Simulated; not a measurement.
# AlNH₃ (quartet): correlated methods under varied settings at distance Al1–H4 along a hydrogen transfer = 1.884 Å

Aim: run AlNH₃ (quartet) at one geometry under a spread of methods and options, and see what each costs and gives.

Computed with an electronic-structure code, Gaussian basis. Level: the settings change from run to run.

23 further runs of the same task are left out: 18 for a known fault of the program, 4 that didn't finish, 1 set aside as unsound or not needed.

**1. What is computed**

The geometry derives from fragments relaxed apart (PBE0/def2-TZVP) and kept rigid, so it is no stationary point. A hydrogen atom is moved between rigid fragments.

5 atoms, charge 0, spin multiplicity 4.

Atoms are counted from 1 here; the program's logs count them from 0.

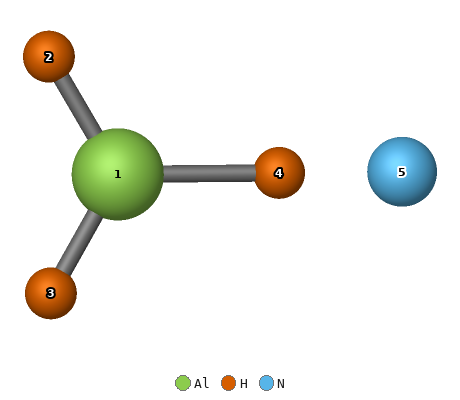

The structure; aluminium green, hydrogen orange, nitrogen blue; atoms are numbered from 1 in the order of the file.

As a file:

```xyz
5

Al   -1.0637    0.0000    0.0000
H    -1.8566    1.3734    0.0000
H    -1.8566   -1.3734    0.0000
H     0.8203    0.0000    0.0000
N     2.2573    0.0000    0.0000
```

**2. CASSCF(3,4)/cc-pVDZ**

The input, in.yaml:

```yaml
crystal:
  periodic: [false, false, false]
  atoms:
    - {symbol: Al, position_ang: [-1.063726, 0.000000, 0.000000]}
    - {symbol: H, position_ang: [-1.856650, 1.373384, 0.000000]}
    - {symbol: H, position_ang: [-1.856650, -1.373384, 0.000000]}
    - {symbol: H, position_ang: [0.820274, 0.000000, 0.000000]}
    - {symbol: N, position_ang: [2.257274, 0.000000, 0.000000]}
basis:
  gaussian: {orbitals: cc-pVDZ}
magnetization: {spin_polarized: false, initial_magnetization: 3}
correlation: {active_space: {window: {electrons: 3, orbitals: 4}, states: [{multiplicity: 4, weights: [1, 1, 1]}], root: 2}}
```

The run is started by

```console
$ dft run in.yaml --threads 1 --pin off --events-out ev --progress --plain --max-ram 2393MiB
```

The program printed:

```text
Functional definition: HF
  name "HF"
  cite "Fock, Z. Phys. 61, 126 (1930) doi:10.1007/BF01340294"
  parent pbe
  exchange = exact_x
  correlation = 0
853 factors; integrals over basis functions are off by at most 2.3e-7 eV
mean field evaluation 1: about -8106.4890 eV, gradient 9.9e0 eV
mean field evaluation 2: about -8106.5108 eV, gradient 1.0e1 eV
mean field evaluation 4: about -8107.6821 eV, gradient 2.5e0 eV
mean field evaluation 8: about -8107.8996 eV, gradient 5.0e-1 eV
mean field -8107.90290185 eV, -297.9599359090 hartree, gradient 5.0e-6 eV, S^2 3.750000; 0 other end points of the search recorded, 0 dependent functions left out
reference -8107.90290185 eV, -297.9599359090 hartree; 13, 10 occupied and 34, 37 virtual orbitals, 853 factors
state -8106.53200542 eV, -297.9095563946 hartree
state -8104.40234733 eV, -297.8312929033 hartree
state -8099.90802793 eV, -297.6661297116 hartree
Total energy: -8099.90802793 eV, -297.6661297116 hartree
```

Run time: 1 s. Hardware: 1 thread of Arm Neoverse V2, shared host.

From the report: 4 determinants; active occupations (of the averaged states) 1.00, 0.67, 0.67, 0.67.

**3. MP2 on ROHF/def2-mTZVP**

Changes to in.yaml since step 2:

```diff
@@ -9,4 +9,5 @@
 basis:
-  gaussian: {orbitals: cc-pVDZ}
+  gaussian: {orbitals: def2-mTZVP, fitting: {mean_field: def2-universal-jkfit}}
 magnetization: {spin_polarized: false, initial_magnetization: 3}
-correlation: {active_space: {window: {electrons: 3, orbitals: 4}, states: [{multiplicity: 4, weights: [1, 1, 1]}], root: 2}}
+correlation: {method: mp2, electrons: all}
+output: {forces: true}
```

Launched as before.

The program printed, cut to the lines that bear on the results:

```text
Functional definition: HF
  name "HF"
  cite "Fock, Z. Phys. 61, 126 (1930) doi:10.1007/BF01340294"
  parent pbe
[...]
259 factors; integrals over basis functions are off by at most 7.7e-1 eV
[...]
mean field -8108.19465650 eV, -297.9706576948 hartree, gradient 1.3e-6 eV, S^2 3.750000; 0 other end points of the search recorded, 0 dependent functions left out
[...]
reference -8108.19465650 eV, -297.9706576948 hartree; 13, 10 occupied and 37, 40 virtual orbitals, 259 factors
second order -6.37477019 eV of doubles, -0.15501364 eV of singles
[...]
Total energy: -8114.72444033 eV, -298.2106228245 hartree
Atom 0 at    -1.063726     0.000000     0.000000 Å, force     0.960619     0.000000    -0.000000 eV/Å
Atom 1 at    -1.856650     1.373384     0.000000 Å, force     0.037290    -0.000555     0.000000 eV/Å
Atom 2 at    -1.856650    -1.373384     0.000000 Å, force     0.037290     0.000555    -0.000000 eV/Å
Atom 3 at     0.820274     0.000000     0.000000 Å, force    -1.171567    -0.000000     0.000000 eV/Å
Atom 4 at     2.257274     0.000000     0.000000 Å, force     0.136368     0.000000    -0.000000 eV/Å
Dipole moment:    -0.243397    -0.000000     0.000000 e Å
```

Run time: 0.57 s. Hardware: 1 thread of Arm Neoverse V2, shared host.

**4. CCSD on ROHF/cc-pVDZ**

Changes to in.yaml since step 3:

```diff
@@ -9,5 +9,6 @@
 basis:
-  gaussian: {orbitals: def2-mTZVP, fitting: {mean_field: def2-universal-jkfit}}
+  gaussian: {orbitals: cc-pVDZ}
 magnetization: {spin_polarized: false, initial_magnetization: 3}
-correlation: {method: mp2, electrons: all}
+correlation: {method: ccsd, electrons: outside_noble_gas}
+accuracy: high
 output: {forces: true}
```

Launched as before.

The program printed, cut to the lines that bear on the results:

```text
Functional definition: HF
  name "HF"
  cite "Fock, Z. Phys. 61, 126 (1930) doi:10.1007/BF01340294"
  parent pbe
[...]
977 factors; integrals over basis functions are off by at most 7.1e-9 eV
[...]
mean field -8107.90290188 eV, -297.9599359102 hartree, gradient 5.8e-8 eV, S^2 3.750000; 1 other end points of the search recorded, 0 dependent functions left out
determinant -8107.90290188 eV, -297.9599359102 hartree, with singles and doubles -8113.73895655 eV, -298.1744069632 hartree
determinant -8104.62257119 eV, -297.8393859806 hartree, with singles and doubles -8111.20764901 eV, -298.0813831270 hartree
6 core orbitals not correlated: weight in the atoms' cores, before any rotation towards them, 1.000 or more for the frozen orbitals, at most 0.000 for the correlated occupied ones
reference -8107.90290188 eV, -297.9599359102 hartree; 7, 4 occupied and 34, 37 virtual orbitals, 977 factors
second order -4.49051778 eV of doubles, -0.14228366 eV of singles
cycle   1  -5.83619505 eV  change   -1.4e-4 eV  update   1.2e-3
[...]
cycle  18  -5.83760925 eV  change  -2.0e-10 eV  update  7.4e-10
[...]
Total energy: -8113.74051114 eV, -298.1744640935 hartree
Atom 0 at    -1.063726     0.000000     0.000000 Å, force     0.891996     0.000000     0.000000 eV/Å
Atom 1 at    -1.856650     1.373384     0.000000 Å, force    -0.028466     0.069423    -0.000000 eV/Å
Atom 2 at    -1.856650    -1.373384     0.000000 Å, force    -0.028466    -0.069423    -0.000000 eV/Å
Atom 3 at     0.820274     0.000000     0.000000 Å, force    -1.139457     0.000000     0.000000 eV/Å
Atom 4 at     2.257274     0.000000     0.000000 Å, force     0.304392    -0.000000    -0.000000 eV/Å
Dipole moment:    -0.139963    -0.000000    -0.000000 e Å
```

Wall time 9.5 s (1 thread of Arm Neoverse V2, shared host).

From the report: correlation -5.8376 eV; T1 0.039; largest double amplitude 0.05.

**5. CISD/def2-mTZVP**

Changes to in.yaml since step 4:

```diff
@@ -9,6 +9,6 @@
 basis:
-  gaussian: {orbitals: cc-pVDZ}
+  gaussian: {orbitals: def2-mTZVP}
 magnetization: {spin_polarized: false, initial_magnetization: 3}
-correlation: {method: ccsd, electrons: outside_noble_gas}
-accuracy: high
+correlation: {active_space: {ras: {orbitals: [4, 3, 37], electrons: 11, max_holes: 2, max_particles: 2}, fixed_orbitals: true}}
+scf: {lower_state_search: light}
 output: {forces: true}
```

The command is unchanged.

The program printed, cut to the lines that bear on the results:

```text
Functional definition: HF
  name "HF"
  cite "Fock, Z. Phys. 61, 126 (1930) doi:10.1007/BF01340294"
  parent pbe
[...]
456 factors; integrals over basis functions are off by at most 8.9e-4 eV
[...]
mean field -8108.19467589 eV, -297.9706584074 hartree, gradient 5.4e-6 eV, S^2 3.750000; 0 other end points of the search recorded, 0 dependent functions left out
reference -8108.19467589 eV, -297.9706584074 hartree; 13, 10 occupied and 37, 40 virtual orbitals, 456 factors
state -8113.08665025 eV, -298.1504351490 hartree
[...]
Total energy: -8113.08665025 eV, -298.1504351490 hartree
Atom 0 at    -1.063726     0.000000     0.000000 Å, force     0.928160    -0.000000    -0.000000 eV/Å
Atom 1 at    -1.856650     1.373384     0.000000 Å, force    -0.012499     0.060887     0.000000 eV/Å
Atom 2 at    -1.856650    -1.373384     0.000000 Å, force    -0.012499    -0.060887    -0.000000 eV/Å
Atom 3 at     0.820274     0.000000     0.000000 Å, force    -1.315672    -0.000000     0.000000 eV/Å
Atom 4 at     2.257274     0.000000     0.000000 Å, force     0.412510     0.000000    -0.000000 eV/Å
Dipole moment:    -0.211894    -0.000000     0.000000 e Å
```

It took 24 s on 1 thread of Arm Neoverse V2, shared host.

From the report: 77,353 determinants.

**6. All runs side by side**

Where basis and cores are those of an earlier UCCSDT(Q)/cc-pVDZ run (-8113.8718 eV), and the state is the same kind, the miss against it is given.

```csv
level,correlated,functions,energy (eV),from UCCSDT(Q) (meV),time
"CASSCF(3,4)/cc-pVDZ (excited root 2 of an average)",,47,-8099.9080,,1 s
MP2 on ROHF/def2-mTZVP,all,50,-8114.7244,,0.57 s
CCSD on ROHF/cc-pVDZ,outside noble gas,47,-8113.7405,131.3,9.5 s
CISD/def2-mTZVP,valence,50,-8113.0867,,24 s
```

**7. What came out**

| quantity | value |
| --- | --- |
| runs | 4 |
| quickest | MP2 on ROHF/def2-mTZVP, 0.57 s |
| slowest | CISD/def2-mTZVP, 24 s |

Total energies in different bases, with other cores or another treatment of relativity can't be set against each other. CISD/def2-mTZVP took 42 times as long as MP2 on ROHF/def2-mTZVP; the jobs differ in more than the method.
